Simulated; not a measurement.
LuCrO$_{4}$: single-point calculation (part 1 of 2)

The run: single-point calculation of LuCrO$_{4}$ (I4₁22, 12 atoms in the cell). Method and program: DFT PBE, scalar-relativistic, plane waves, PAW, spin-polarised.

The structure derives from a Materials Project entry. Figures and captions count atoms from 1; the log counts them from 0 in places.

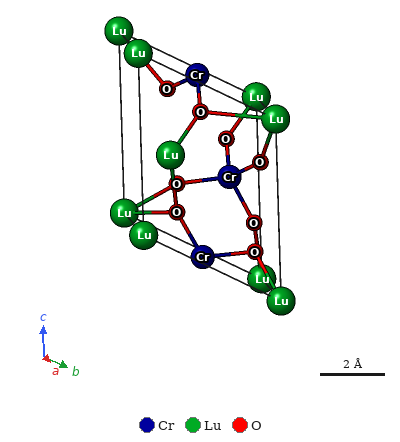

The structure as given in the input (ball-and-stick view of the cell of the calculation, seen at an oblique angle). An atom can appear more than once, as a periodic image. Near neighbours in the periodic cell (some may lie outside the picture): Cr has 4 O at 1.70 Å; Lu has 8 O at 2.23 to 2.38 Å; O has 1 Cr at 1.70 Å and 2 Lu at 2.23 to 2.38 Å.

Input file:
```yaml
crystal:
  lattice:
    - [-3.48664952, 3.48664952, 3.09071398]
    - [3.48664952, -3.48664952, 3.09071398]
    - [3.48664952, 3.48664952, -3.09071398]
  atoms:
    - { symbol: Cr, position: [0.5, 0.5, 0.0], spin: 2.0 }
    - { symbol: Cr, position: [0.25, 0.75, 0.5], spin: 2.0 }
    - { symbol: Lu, position: [0.0, 0.0, 0.0] }
    - { symbol: Lu, position: [0.75, 0.25, 0.5] }
    - { symbol: O, position: [0.07672133, 0.75923236, 0.69069316] }
    - { symbol: O, position: [0.13602817, 0.32672133, 0.81748897] }
    - { symbol: O, position: [0.50923236, 0.3185392, 0.18251103] }
    - { symbol: O, position: [0.0685392, 0.38602817, 0.30930684] }
    - { symbol: O, position: [0.61397183, 0.9314608, 0.69069316] }
    - { symbol: O, position: [0.6814608, 0.49076764, 0.81748897] }
    - { symbol: O, position: [0.67327867, 0.86397183, 0.18251103] }
    - { symbol: O, position: [0.24076764, 0.92327867, 0.30930684] }
basis:
  ecutwfc: 420
kpoints:
  mp_grid: { grid: [4, 4, 4] }
hamiltonian:
  xc: pbe
scf:
  occupations: { method: gaussian, width: 0.1 }
  lower_state_search: "off"
output:
  forces: true
  stress: true
  eigenvalues: true
  populations: true
magnetization:
  spin_polarized: true
```

Machine: 8 threads of Intel Xeon @ 2.90GHz (Ice Lake), 32 GiB of memory available, shared host.

Run as:
```bash
dft run input.yaml --threads 8 --pin off --max-ram 14336MiB --backend cpu --events-out ev --progress --plain --runs-dir out
```

What the program printed:
```
Lu: projections on atomic orbitals take those of the free atom [Kr 4d10] 4f14 5s2 5p6 5d1 6s2, of charge +0.00 (hamiltonian.pseudopotentials.projection_atoms); the dataset's partial waves leave at most 5.1e-5 of an orbital's norm unspanned inside its sphere
Engine: dft, x86_64-unknown-linux-gnu
Pseudopotentials: kind: paw
Pseudopotential: Cr, paw, valence charge 14, recommended cutoff 420 eV (normal), Cr.paw
Pseudopotential: Lu, paw, valence charge 25, recommended cutoff 420 eV (normal), Lu.paw
Pseudopotential: O, paw, valence charge 6, recommended cutoff 420 eV (normal), O.paw
Functional definition: PBE
  parameter kappa = 0.804
  parameter beta = 0.06672455060314922
  exchange = pbe_x(kappa = kappa, mu = beta*pi^2/3)
  correlation = pbe_c(beta = beta)
Crystal: 12 atoms, lattice volume = 150.292 Å³
Basis set: ecut = 420 eV, 2943 PW (Γ), exchange–correlation on 80×80×80 points (8 copies of the dense FFT grid, shifted against one another)
Bands: 78, of which v1, the nominal top of the filled ones, is band 63 counted from 1 (62 counted from 0)
Symmetry: 8 space group operations
Space group: I4122 (ITA 98), of the structure as read, at distance tolerance 5.3e-5 Å
Magnetic group: BNS 98.157 (UNI 817), of the structure as read, at distance tolerance 5.3e-5 Å
k-points: 13 of 64 (time reversal used)
Non-local potential: Cr, projectors of the file, l = 0: 3, l = 1: 2, l = 2: 3, l = 3: 1
Non-local potential: Lu, projectors of the file, l = 0: 3, l = 1: 2, l = 2: 2, l = 3: 3
Non-local potential: O, projectors of the file, l = 0: 2, l = 1: 2, l = 2: 1
PAW form: soft (Blöchl's): semilocal exchange-correlation on the pseudo side does not see the compensation charge
PAW one-centre angular grid: Cr, 590 points (default); XC on 64 Gauss nodes
PAW one-centre angular grid: Lu, 590 points (default); XC on 64 Gauss nodes
PAW one-centre angular grid: O, 110 points (default); XC on 64 Gauss nodes
Initial density: superposition of atomic densities (chi_scale 0.1, normalization cell, long waves kept (reshape's long-wave potential 0.02 eV rms))
Starting moments: Σ|m| = 4 μB on 2 of 12 sites
Initial wavefunctions: pseudopotential atomic-orbital guess
Functional: x = pbe(κ = 0.804, μ = 0.2195149727645171), c = pbe(β = 0.06672455060314922)
SCF iter   1: F=—  HF=-40780.686719 eV  |F-HF|=—  |Δ(HF+E_count)|=         —  Δρ=1.15e-1 (↑1.15e-1 ↓5.21e-2)  dr2=5.57e1  dr2_m=2.76e0  M=1.997 μB ∫|m|=2.484 μB  β_m=0.30  ethr=3.10e-3  ⟨swp⟩=5.3  Hψ=8182  notcnv=0
preconditioner: auto → Kerker (q_TF=auto, 2.649 Å⁻¹)  [metal: Δε(μ)=0.022 eV  Ē_g=12.301 eV  σ=0.100 eV  W_gap=0.12  n_scr=46 (ndim 8)  ℏωp=29.4 eV  f_vac=0.018  D(μ)=9.69/eV (n_scr^D=102)]
spin=Collinear: Kerker preconditioning applied to the charge; magnetization (m = ρ↑ − ρ↓) channel mixes plain (no charge-response kernel on spin).
SCF iter   2: F=—  HF=-40774.173186 eV  |F-HF|=—  |Δ(HF+E_count)|=    6.51e0  Δρ=4.38e-2 (↑4.38e-2 ↓3.72e-2)  dr2=1.04e1  dr2_m=7.83e-1  M=2.000 μB ∫|m|=2.710 μB  β_m=0.30  ethr=3.10e-3  ⟨swp⟩=4.3  Hψ=4539  notcnv=0  defer=215
SCF iter   3: F=—  HF=-40772.498450 eV  |F-HF|=—  |Δ(HF+E_count)|=    1.67e0  Δρ=2.78e-2 (↑2.78e-2 ↓2.69e-2)  dr2=4.92e0  dr2_m=4.11e-1  M=2.000 μB ∫|m|=2.619 μB  β_m=0.30  ethr=3.10e-3  ⟨swp⟩=3.3  Hψ=2792  notcnv=0  defer=215
SCF iter   4: F=—  HF=-40770.847073 eV  |F-HF|=—  |Δ(HF+E_count)|=    1.65e0  Δρ=1.81e-2 (↑1.33e-2 ↓1.81e-2)  dr2=6.06e-1  dr2_m=2.29e-1  M=2.000 μB ∫|m|=2.487 μB  β_m=0.30  ethr=3.10e-3  ⟨swp⟩=3.5  Hψ=4157  notcnv=0  defer=214
SCF iter   5: F=—  HF=-40770.958462 eV  |F-HF|=—  |Δ(HF+E_count)|=   1.11e-1  Δρ=1.38e-2 (↑1.10e-2 ↓1.38e-2)  dr2=2.64e-1  dr2_m=1.39e-1  M=2.000 μB ∫|m|=2.455 μB  β_m=0.30  ethr=4.81e-4  ⟨swp⟩=3.1  Hψ=5428  notcnv=0  defer=208
SCF iter   6: F=—  HF=-40770.984318 eV  |F-HF|=—  |Δ(HF+E_count)|=   2.59e-2  Δρ=1.02e-2 (↑1.02e-2 ↓7.92e-3)  dr2=9.64e-2  dr2_m=8.68e-2  M=2.000 μB ∫|m|=2.422 μB  β_m=0.30  ethr=2.09e-4  ⟨swp⟩=2.0  Hψ=3202  notcnv=0  defer=208
SCF iter   7: F=—  HF=-40770.968765 eV  |F-HF|=—  |Δ(HF+E_count)|=   1.56e-2  Δρ=6.75e-3 (↑5.87e-3 ↓6.75e-3)  dr2=1.66e-2  dr2_m=4.75e-2  M=2.000 μB ∫|m|=2.362 μB  β_m=0.30  ethr=7.65e-5  ⟨swp⟩=2.3  Hψ=3582  notcnv=0  defer=208
Mixer restart at iter 7: flushing history
spin-set hold released at iteration 7 (site moments contracting): the magnetisation degrees of freedom join the quasi-Newton model from the next iteration; the mixer history was flushed
SCF iter   8: F=—  HF=-40770.986078 eV  |F-HF|=—  |Δ(HF+E_count)|=   1.73e-2  Δρ=5.87e-3 (↑5.87e-3 ↓3.98e-3)  dr2=1.91e-2  dr2_m=2.97e-2  M=2.000 μB ∫|m|=2.338 μB  β_m=0.65  ethr=1.32e-5  ⟨swp⟩=2.3  Hψ=3477  notcnv=0  defer=208
SCF iter   9: F=—  HF=-40771.011053 eV  |F-HF|=—  |Δ(HF+E_count)|=   2.50e-2  Δρ=3.90e-3 (↑1.46e-3 ↓3.90e-3)  dr2=2.17e-2  dr2_m=6.28e-3  M=2.000 μB ∫|m|=2.295 μB  β_m=0.79  ethr=1.32e-5  ⟨swp⟩=2.6  Hψ=3685  notcnv=0  defer=208
SCF iter  10: F=—  HF=-40771.012964 eV  |F-HF|=—  |Δ(HF+E_count)|=   1.91e-3  Δρ=6.01e-4 (↑6.01e-4 ↓4.88e-4)  dr2=1.54e-3  dr2_m=2.03e-4  M=2.000 μB ∫|m|=2.245 μB  β_m=0.83  ethr=1.32e-5  ⟨swp⟩=2.3  Hψ=3695  notcnv=0  defer=208
SCF iter  11: F=—  HF=-40771.013154 eV  |F-HF|=—  |Δ(HF+E_count)|=   1.91e-4  Δρ=4.48e-4 (↑4.48e-4 ↓3.37e-4)  dr2=5.61e-4  dr2_m=8.09e-5  M=2.000 μB ∫|m|=2.237 μB  β_m=0.91  ethr=1.22e-6  ⟨swp⟩=2.7  Hψ=3595  notcnv=0  defer=208
SCF iter  12: F=—  HF=-40771.013416 eV  |F-HF|=—  |Δ(HF+E_count)|=   2.62e-4  Δρ=1.70e-4 (↑1.70e-4 ↓1.05e-4)  dr2=1.99e-4  dr2_m=7.31e-6  M=2.000 μB ∫|m|=2.232 μB  β_m=0.94  ethr=4.46e-7  ⟨swp⟩=2.8  Hψ=4472  notcnv=0  defer=206
SCF iter  13: F=—  HF=-40771.013457 eV  |F-HF|=—  |Δ(HF+E_count)|=   4.14e-5  Δρ=2.84e-4 (↑2.84e-4 ↓2.18e-4)  dr2=3.52e-4  dr2_m=4.16e-6  M=2.000 μB ∫|m|=2.230 μB  β_m=0.72  ethr=1.58e-7  ⟨swp⟩=3.0  Hψ=4066  notcnv=0  defer=206
SCF iter  14: F=—  HF=-40771.013333 eV  |F-HF|=—  |Δ(HF+E_count)|=   1.24e-4  Δρ=1.02e-4 (↑1.02e-4 ↓7.91e-5)  dr2=5.34e-5  dr2_m=7.71e-7  M=2.000 μB ∫|m|=2.229 μB  β_m=0.86  ethr=1.58e-7  ⟨swp⟩=2.1  Hψ=3386  notcnv=0  defer=206
SCF iter  15: F=—  HF=-40771.013316 eV  |F-HF|=—  |Δ(HF+E_count)|=   1.72e-5  Δρ=4.10e-5 (↑4.10e-5 ↓3.12e-5)  dr2=4.42e-6  dr2_m=6.55e-7  M=2.000 μB ∫|m|=2.229 μB  β_m=0.84  ethr=4.23e-8  ⟨swp⟩=2.0  Hψ=3446  notcnv=0  defer=206
SCF iter  16: F=—  HF=-40771.013315 eV  |F-HF|=—  |Δ(HF+E_count)|=   7.78e-7  Δρ=1.53e-5 (↑1.53e-5 ↓9.00e-6)  dr2=4.37e-7  dr2_m=1.15e-7  M=2.000 μB ∫|m|=2.229 μB  β_m=0.84  ethr=3.51e-9  ⟨swp⟩=2.3  Hψ=3859  notcnv=0  defer=206
SCF iter  17: F=—  HF=-40771.013315 eV  |F-HF|=—  |Δ(HF+E_count)|=   3.05e-7  Δρ=1.66e-5 (↑1.32e-5 ↓1.66e-5)  dr2=1.45e-6  dr2_m=1.37e-8  M=2.000 μB ∫|m|=2.229 μB  β_m=0.84  ethr=3.47e-10  ⟨swp⟩=2.6  Hψ=3525  notcnv=0  defer=206
SCF iter  18: F=—  HF=-40771.013315 eV  |F-HF|=—  |Δ(HF+E_count)|=   1.38e-7  Δρ=8.28e-6 (↑8.28e-6 ↓2.57e-6)  dr2=1.38e-7  dr2_m=1.54e-8  M=2.000 μB ∫|m|=2.229 μB  β_m=0.81  ethr=3.47e-10  ⟨swp⟩=2.0  Hψ=3379  notcnv=0  defer=206
SCF iter  19: F=-40771.013315 eV  HF=-40771.013315 eV  |F-HF|=1.87e-8  |Δ(HF+E_count)|=   1.89e-9  Δρ=2.63e-6 (↑2.63e-6 ↓1.28e-6)  dr2=2.34e-8  dr2_m=1.13e-9  M=2.000 μB ∫|m|=2.229 μB  ethr=7.94e-11  ⟨swp⟩=15.7  Hψ=12623  notcnv=0
SCF 1 converged in 19 iterations: F = -40771.013315 eV  dr2 = 2.34e-8
  greatest PAW one-centre occupation: 1.000 electrons in one spin orbital (limit 2), on the Cr atom at site 1 (counted from 0), in its partial waves of l = 0
```

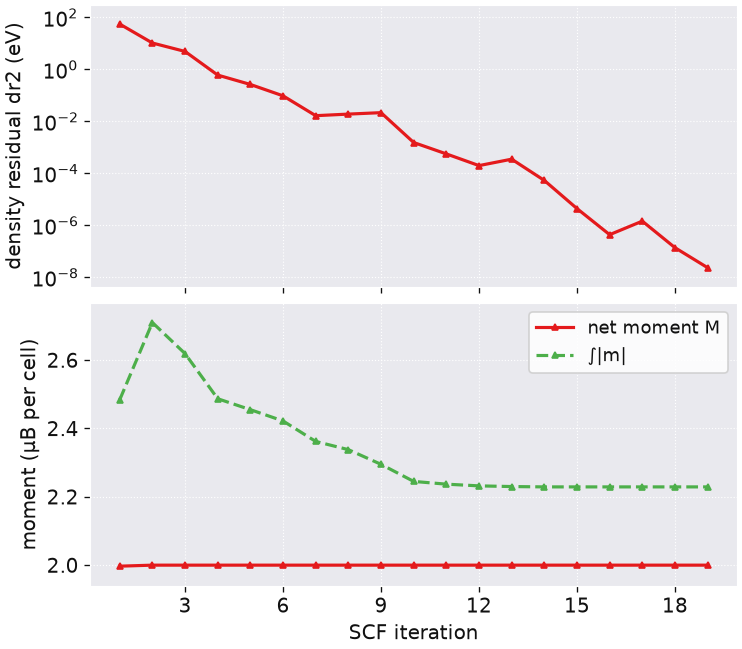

Convergence of the self-consistent field: density residual dr2 and magnetic moment against the SCF iteration. The residual comes down, with one marked jump up, by a factor of about 3, at step 17. The net moment stays at 2.0 μB per cell.

```
SCF converged after 19 iterations
Magnetization: 1.9999 μB (64.0000 up, 62.0000 down)
Absolute magnetization: 2.2442 μB (∫|ρ↑−ρ↓|, with the PAW one-centre terms)
Spin contamination: 0.0331 ħ² per cell (⟨S²⟩ above its minimum at these occupations)
Per-site moments (μB) at R_I (Å): [(0.7457276991819287, 0.7019906799310903), (0.745727699181929, 0.7019906799310903), (0.00801708608841223, 0.9203860101575734), (0.008017086088411658, 0.9203860101575736), (0.00033328856419673707, 0.7019906799310909), (0.0003332885641966509, 0.7019906799310904), (0.000333288564196606, 0.7019906799310903), (0.0003332885641967758, 0.7019906799310903), (0.00033328856419671615, 0.7019906799310903), (0.0003332885641965599, 0.7019906799310904), (0.00033328856419664627, 0.7019906799310904), (0.00033328856419672205, 0.7019906799310904)]
Free energy (F): -40771.013315 eV
Harris-Foulkes:  -40771.013315 eV  (|F-HF|=1.87e-8)
Internal energy: -40770.977503 eV  (E = F + TS)
E sigma→0 (E₀):  -40770.995409 eV
Entropy (-TS):   -0.035812 eV (-2.984 meV/atom)
Fermi energy:    10.484278 eV
--- Per-component energies (eV) ---
  E_band       = -686.787402
  E_kinetic    = 2918.610679
  E_local      = -20911.969144  (includes V_loc(G=0)·N_el)
  E_nonlocal   = 1691.171448
  E_hartree    = 8643.880509
  E_xc         = -1305.490301
  E_vxc        = -1625.130296  (∫ρ·V_xc dr)
  E_paw        = -18396.825569  (= ΣΔE_a)
  E_vpaw       = -47.247135  (= ΣTr[D̂ρ^β])
  E_aug_tail   = 0.020737  (compensation charges beyond the density's cutoff)
  E_ewald      = -13410.375861
  E_smearing   = -0.035812  (= −TS)
  E_closure    = 0.000000  (closes the sum)
  Σ components = -40771.013315   (vs F -40771.013315, Δ=0.00e0)
```

The PBE single point behind this (12 atoms in its input) needed 7.2 s (wall time) on 8 threads of Intel Xeon Platinum 8375C (Ice Lake). The machine was shared, so the time is rough. The program was a development build.
